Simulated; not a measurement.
# Li₂CoCl₄: exchange against distance

Li₂CoCl₄ in the orthorhombic space group Cmmm, a = 7.238 Å, b = 9.831 Å and c = 3.589 Å. The couplings belong to the antiferromagnetic state, computed with PBEsol+U (a plane-wave cutoff of 420 eV and 3 × 6 × 8 k-points for the magnetic cell of 14 atoms), with U = 3.5 eV on Co d; the moments are 2.54 μB on Co, counted near the atoms alone. They come from small turns of the moments, whose directions were held while everything else could respond. Energies follow E = −Σ J(ij) e(i)·e(j) over all i ≠ j (each pair enters twice) with unit vectors e; J > 0 favours parallel moments.

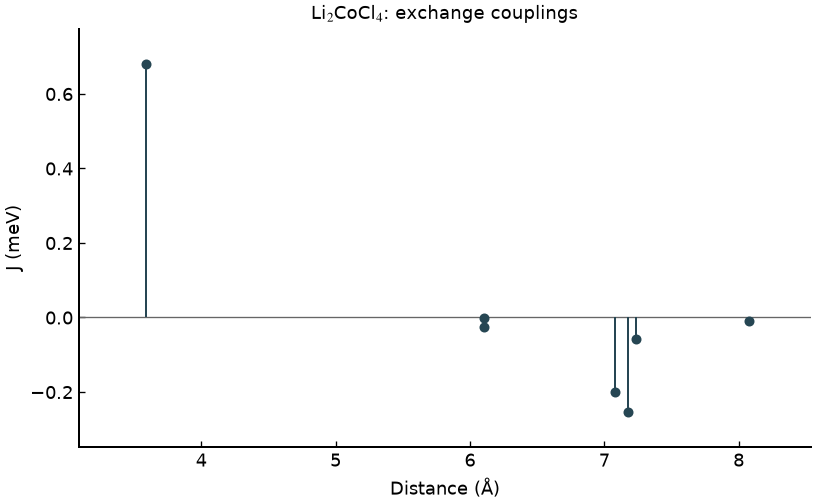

Pairs Co–Co at 3.59 Å (2 neighbours) have the strongest coupling: 0.68 meV, which favours parallel moments. The next strongest, −0.25 meV at 7.18 Å, favours antiparallel moments. No pair farther apart than 7.18 Å has more than a tenth of the largest coupling. Not all pairs are satisfied: 18 % of the summed |J| works against the order that the crystal takes in this run. As a check, the couplings were set against total energies of other collinear orders: the costliest of the five lies 5.53 meV a magnetic atom above this state in self-consistent runs, and 5.75 meV by the couplings. The measured Néel temperature is about 6.8 K (arXiv:2307.06899), though the pattern of that order isn't compared here. The cell is a computed one from the Materials Project, not a measured one.

The larger couplings, nearest first:

| pair | distance (Å) | neighbours | J (meV) |
| --- | --- | --- | --- |
| Co–Co | 3.59 | 2 | 0.68 |
| Co–Co | 7.08 | 8 | −0.20 |
| Co–Co | 7.18 | 2 | −0.25 |
| Co–Co | 7.24 | 2 | −0.06 |

Measured cost of the runs behind these results (PBEsol+U, spin-polarised, Li2CoCl4, cutoff 420 eV), all on 8 threads of Arm Neoverse V2, shared host:

| run | atoms | k-mesh | runs | wall time |
| --- | --- | --- | --- | --- |
| SCF | 7 | 6×6×8 | 1 | 75 s |
| SCF | 14 | 5×5×10 | 2 | 27 to 32 s each |
| SCF | 14 | 6×6×4 | 1 | 20 s |
| SCF | 14 | 6×3×8 | 1 | 17 s |
| SCF, exchange couplings and bands, from a saved state | 14 | 3×6×8 | 1 | 12 min |

Each time is that of one step. Some steps read the files of earlier runs, which need not all be listed here.
